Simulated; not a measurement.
Single-point calculation of NaMoO$_{2}$

The run: single-point calculation of NaMoO$_{2}$ (R-3m, 4 atoms in the cell). Method and program: DFT, PBEsol, all-electron LAPW, scalar-relativistic, no spin polarisation.

The structure derives from a Materials Project entry. It belongs to a series of runs on one base structure; here: no spin polarisation, LAPW.

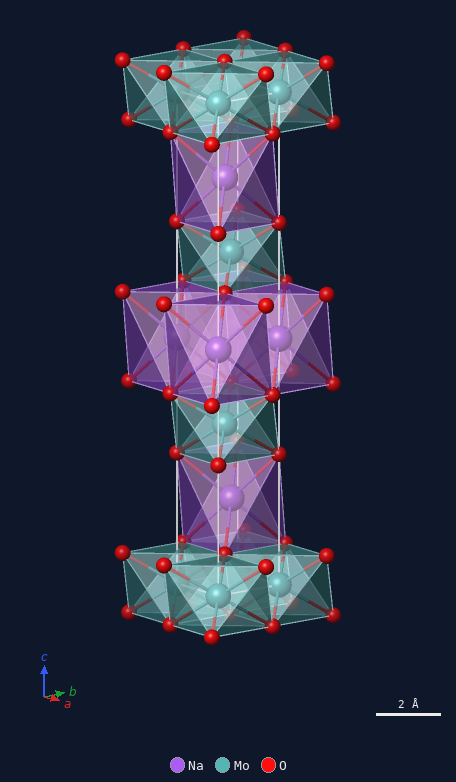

Figure 1. The input geometry (polyhedral view of the cell 3 times as large as that of the calculation, set on its symmetry axes, seen slightly off an axis; polyhedra are completed across the faces of the cell). An atom can appear more than once, as a periodic image.

Results in brief:

```csv
quantity,value
outcome,converged
space group (tolerance 0.01 Å),R-3m (166)
electrons in bands (core shells apart),57
free energy,−118613.0476 eV
Fermi energy,12.876 eV
pressure,−12.35 GPa
electronic character,metal
largest force (length of the vector),0.477 eV/Å
hardware,"2 threads of Arm Neoverse V1, 24 GiB of memory available, shared host"
wall time,30 s (CPU time 60 s)
peak memory,0.72 GiB
```

Remarks:

The cell holds an odd number of electrons but the run has no spin polarisation, so a band is left half filled.

Input:
```yaml
crystal:
  lattice:
    - [1.616775398, 0.9334457113, 5.2193168099]
    - [-1.616775398, 0.9334457113, 5.2193168099]
    - [0.0, -1.8668914225, 5.2193168099]
  atoms:
    - { symbol: Na, position: [0.5, 0.5, 0.5] }
    - { symbol: Mo, position: [0.0, 0.0, 0.0] }
    - { symbol: O, position: [0.26510395, 0.26510395, 0.26510395] }
    - { symbol: O, position: [0.73489605, 0.73489605, 0.73489605] }
kpoints:
  mp_grid: { grid: [9, 9, 9] }
scf:
  occupations: { method: fermi_dirac, width: 0.05 }
  lower_state_search: "off"
hamiltonian:
  xc: pbesol
  pseudopotentials: { kind: all_electron, lapw: { basis_error: 0.001 } }
output:
  forces: true
  stress: true
  eigenvalues: false
  populations: true
  dos: { projected: true, de: 0.1, e_range: [-8, 5] }
```

Command:
```bash
dft run input.yaml --threads 2 --pin off --max-ram 6144MiB --backend cpu --events-out ev --progress --plain --runs-dir out
```

What the program printed:
```
settings of this run that can trade accuracy for cost: output.eigenvalues: false. Do not mix this run's numbers with those of runs without the same settings; the input reference describes each key
Na: projections on atomic orbitals take those of the free atom 1s2 2s2 2p6 3s1, of charge +0.00 (hamiltonian.pseudopotentials.projection_atoms)
Mo: projections on atomic orbitals take those of the free atom 1s2 2s2 2p6 3s2 3p6 3d10 4s2 4p6 4d5 5s1, of charge +0.00 (hamiltonian.pseudopotentials.projection_atoms)
O: projections on atomic orbitals take those of the free atom 1s2 2s2 2p4, of charge +0.00 (hamiltonian.pseudopotentials.projection_atoms)
LAPW: plane waves up to 9.526 Å⁻¹, error target 1.0e-3 eV per atom; small_component_spin mean_spin; O in spheres of 0.985 Å, 8 of its electrons in bands, Dirac shells []; Na in spheres of 1.165 Å, 9 of its electrons in bands, Dirac shells []; Mo in spheres of 1.165 Å, 32 of its electrons in bands, Dirac shells [] (how accurate: hamiltonian.pseudopotentials.lapw.basis_error, Limitations)
Engine: dft, aarch64-unknown-linux-gnu
Pseudopotentials: kind: all_electron
Pseudopotential: Na, LAPW, valence charge 9, lapw/all_electron/scalar/gaussian/Na, Koelling and Harmon's equation, gaussian nucleus
Pseudopotential: Mo, LAPW, valence charge 32, lapw/all_electron/scalar/gaussian/Mo, Koelling and Harmon's equation, gaussian nucleus
Pseudopotential: O, LAPW, valence charge 8, lapw/all_electron/scalar/gaussian/O, Koelling and Harmon's equation, gaussian nucleus
Functional definition: PBEsol
  exchange = pbesol_x
  correlation = pbesol_c
Crystal: 4 atoms, lattice volume = 47.261 Å³
Basis set: ecut = 345.7645504117957 eV, 675 PW (Γ), FFT grids on a1−a3, a2−a3, a3, exchange–correlation at level 2
Bands: 35, of which v1, the nominal top of the filled ones, is band 29 counted from 1 (28 counted from 0)
Symmetry: 12 space group operations
Space group: R-3m (ITA 166), of the structure as read, at distance tolerance 3.6e-5 Å
k-points: 85 of 729
Non-local potential: Na, projectors of the file, none
Non-local potential: Mo, projectors of the file, none
Non-local potential: O, projectors of the file, none
Initial density: superposition of atomic densities (chi_scale 0.1, normalization cell, long waves kept (reshape's long-wave potential 0.13 eV rms))
Initial wavefunctions: plane waves of lowest kinetic energy (no species holds an atomic orbital)
Functional: x = pbesol(κ = 0.804, μ = 0.12345679012345678), c = pbesol(β = 0.046)
iter 1 solved again at ethr=1.81e-2 eV; its pass at ethr=1.00e-1 eV (dr2=1.03e1 eV) is discarded
SCF iter   1: F=—  HF=-118617.613501 eV  |F-HF|=—  |Δ(HF+E_count)|=         —  Δρ=1.26e-1  dr2=1.03e1  ethr=1.81e-2  ⟨swp⟩=2.0  Hψ=18712  notcnv=0
preconditioner: auto → LDOS  [metal: Δε(μ)=0.012 eV  Ē_g=17.120 eV  σ=0.050 eV  W_gap=0.06  n_scr=22 (ndim 8)  ℏωp=27.0 eV  f_vac=0.031  D(μ)=2.62/eV (n_scr^D=28)  β→1.0]
iter 2 solved again at ethr=1.35e-3 eV; its pass at ethr=1.81e-2 eV (dr2=7.67e-1 eV) is discarded
SCF iter   2: F=—  HF=-118613.258543 eV  |F-HF|=—  |Δ(HF+E_count)|=    4.35e0  Δρ=4.53e-2  dr2=7.66e-1  ethr=1.35e-3  ⟨swp⟩=2.0  Hψ=14867  notcnv=0
SCF iter   3: F=—  HF=-118613.148653 eV  |F-HF|=—  |Δ(HF+E_count)|=         —  Δρ=2.11e-2  dr2=1.25e-1  ethr=1.34e-3  ⟨swp⟩=3.0  Hψ=9560  notcnv=0
the basis was enlarged: its passes take 663.4 KiB over the memory plan, 2 of 2 planned eigensolver slots
SCF iter   4: F=—  HF=-118613.050303 eV  |F-HF|=—  |Δ(HF+E_count)|=   9.83e-2  Δρ=3.78e-3  dr2=6.69e-3  ethr=2.20e-4  ⟨swp⟩=3.0  Hψ=9367  notcnv=0
SCF iter   5: F=—  HF=-118613.047622 eV  |F-HF|=—  |Δ(HF+E_count)|=   2.68e-3  Δρ=1.17e-3  dr2=4.71e-4  ethr=1.17e-5  ⟨swp⟩=3.0  Hψ=9346  notcnv=0
SCF iter   6: F=—  HF=-118613.047582 eV  |F-HF|=—  |Δ(HF+E_count)|=   4.07e-5  Δρ=3.01e-4  dr2=2.89e-5  ethr=8.26e-7  ⟨swp⟩=3.0  Hψ=9003  notcnv=0
SCF iter   7: F=—  HF=-118613.047586 eV  |F-HF|=—  |Δ(HF+E_count)|=   4.17e-6  Δρ=6.89e-5  dr2=2.22e-6  ethr=5.08e-8  ⟨swp⟩=2.0  Hψ=8840  notcnv=0
SCF iter   8: F=—  HF=-118613.047586 eV  |F-HF|=—  |Δ(HF+E_count)|=   7.40e-8  Δρ=1.31e-5  dr2=6.80e-8  ethr=3.90e-9  ⟨swp⟩=2.0  Hψ=8840  notcnv=0
SCF iter   9: F=-118613.047586 eV  HF=-118613.047586 eV  |F-HF|=2.17e-9  |Δ(HF+E_count)|=   3.84e-8  Δρ=4.25e-6  dr2=5.67e-9  ethr=1.19e-10  ⟨swp⟩=2.0  Hψ=8843  notcnv=0
SCF 1 converged in 9 iterations: F = -118613.047586 eV  dr2 = 5.67e-9
```

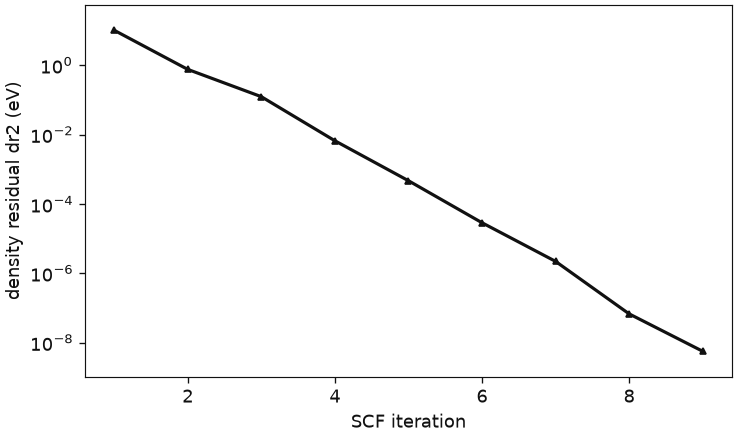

Figure 2. Convergence of the self-consistent field: density residual dr2 against the SCF iteration. The residual falls at every step.

```
SCF converged after 9 iterations
Free energy (F): -118613.047586 eV
Harris-Foulkes:  -118613.047586 eV  (|F-HF|=2.17e-9)
Internal energy: -118613.028433 eV  (E = F + TS)
E sigma→0 (E₀):  -118613.038009 eV
Entropy (-TS):   -0.019153 eV (-4.788 meV/atom)
Fermi energy:    12.875538 eV
--- Per-component energies (eV) ---
  E_band       = -7430.792305
  E_kinetic    = 122583.313012
  E_xc         = -4142.210924
  E_electrostatic = -237054.130521  (all electrons and nuclei)
  E_smearing   = -0.019153  (= −TS)
  E_closure    = 0.000000  (closes the sum)
  E_atoms      = -118583.735518  (free atoms, spherical and without spin; not in F)
  Σ components = -118613.047586   (vs F -118613.047586, Δ=0.00e0)
  Basis errors (estimates in eV, not in F): energy 3.3e-4 per atom: plane waves 2.9e-4 (1.6e-4 summed), levels above the bands 2.0e-80, relativity 4.7e-8, radial functions 4.4e-5, core shells 8.8e-11; eigenvalues (radial functions only) 3.8e-5; not estimated: angular momenta, meshes, grids; target (lapw.basis_error) 1.0e-3; muffin-tin radii O 0.985 Å, Na 1.165 Å, Mo 1.165 Å
--- Forces (eV/Å), atoms counted from 1 ---
  atom   1  Na    -0.00000000     0.00000000    -0.00000000
  atom   2  Mo    -0.00000000     0.00000000    -0.00000000
  atom   3  O      0.00000000    -0.00000000    -0.47716525
  atom   4  O     -0.00000000     0.00000000     0.47716525
  max |Σ_I F_I| component: 4.60e-30 eV/Å
--- Stress (GPa, compression-positive) ---
      -20.366278       0.000000      -0.000000
        0.000000     -20.366278       0.000000
       -0.000000       0.000000       3.672843
  P = ⅓ Tr σ = -12.3532 GPa (-123.532 kbar)
--- Band table (eV; the first three rows and the last of 85) ---
  k-point 0: bands = ["-493.0008", "-493.0008", "-460.9204", "-363.9158", "-363.9158", "-363.8308", "-206.1038", "-206.1038", "-206.0174", "-206.0174", "-205.9999", "-49.2469", "-39.2970", "-23.3009", "-23.3009", "-23.2289", "-11.4570", "-11.3434", "-11.3434", "-7.5487", "-6.2396", "5.1231", "5.8219", "5.8219", "8.6397", "8.6767", "8.6767", "11.9192", "11.9192", "13.1841", "14.2007", "15.9888", "15.9888", "17.8680", "20.5866"]
  k-point 1: bands = ["-493.0008", "-493.0008", "-460.9204", "-363.9158", "-363.9158", "-363.8308", "-206.1038", "-206.1038", "-206.0174", "-206.0174", "-205.9999", "-49.2430", "-39.2958", "-23.3474", "-23.3104", "-23.2191", "-11.4513", "-11.3630", "-11.3469", "-7.4283", "-6.3112", "5.3050", "5.8225", "5.9309", "8.1031", "8.4766", "8.7010", "11.9919", "12.1780", "13.2819", "14.5575", "15.6643", "15.9655", "18.5209", "20.6916"]
  k-point 2: bands = ["-493.0008", "-493.0008", "-460.9204", "-363.9158", "-363.9158", "-363.8308", "-206.1038", "-206.1038", "-206.0174", "-206.0174", "-205.9999", "-49.2331", "-39.2928", "-23.4632", "-23.3342", "-23.1940", "-11.4366", "-11.4102", "-11.3555", "-7.1391", "-6.4689", "5.5930", "6.0599", "6.1862", "7.0455", "8.1180", "8.7172", "12.0326", "12.6845", "13.3057", "14.7431", "15.9579", "16.2715", "19.3871", "21.0553"]
  k-point 84: bands = ["-493.0008", "-493.0008", "-460.9204", "-363.9158", "-363.9158", "-363.8308", "-206.1038", "-206.1038", "-206.0174", "-206.0174", "-205.9999", "-49.2430", "-39.2958", "-23.3474", "-23.3104", "-23.2187", "-11.4695", "-11.3620", "-11.3469", "-7.2687", "-6.4694", "5.6670", "5.9679", "5.9837", "7.8243", "8.1358", "8.4078", "11.9609", "12.1929", "13.1017", "15.1068", "16.0107", "16.8462", "17.0522", "20.4272"]
--- Löwdin populations: 4 sites ---
  site symbol       q [e]
     0     Na     10.2652
     1     Mo     41.0940
     2      O      8.7534
     3      O      8.7534
  spilling = 0.001941 (of n_electrons = 69.000000)
settings of this run that can trade accuracy for cost: output.eigenvalues: false. Do not mix this run's numbers with those of runs without the same settings; the input reference describes each key
```

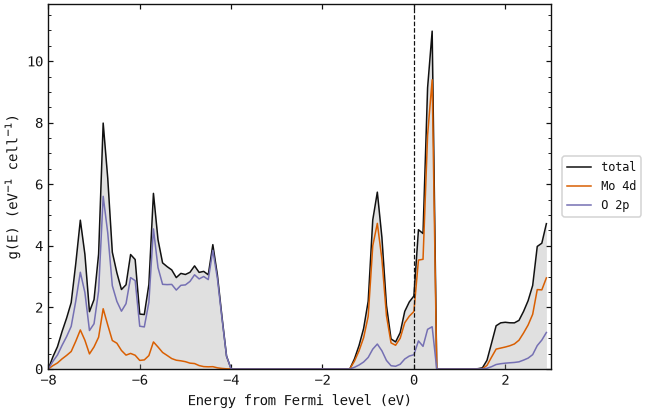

Figure 3. Density of states (projected on atomic shells), with energies from the Fermi level. There are states at the Fermi level: a metal at this level of theory.

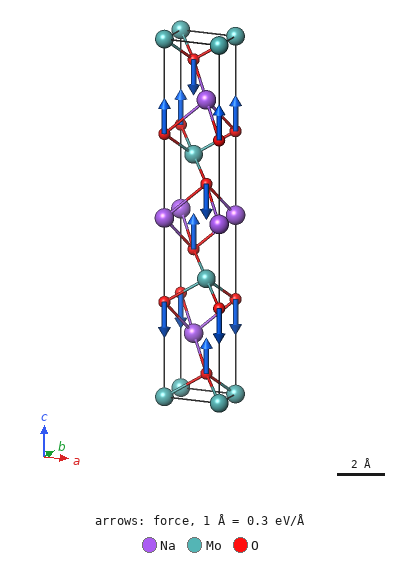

Figure 4. Forces on the atoms as blue arrows (ball-and-stick view of the cell 3 times as large as that of the calculation, set on its symmetry axes, seen slightly off an axis). The largest act on O3, O4 (0.48 eV/Å). Atoms are counted from 1 in the order of the input and aren't labelled in the picture. The geometry is not a stationary point of this energy.
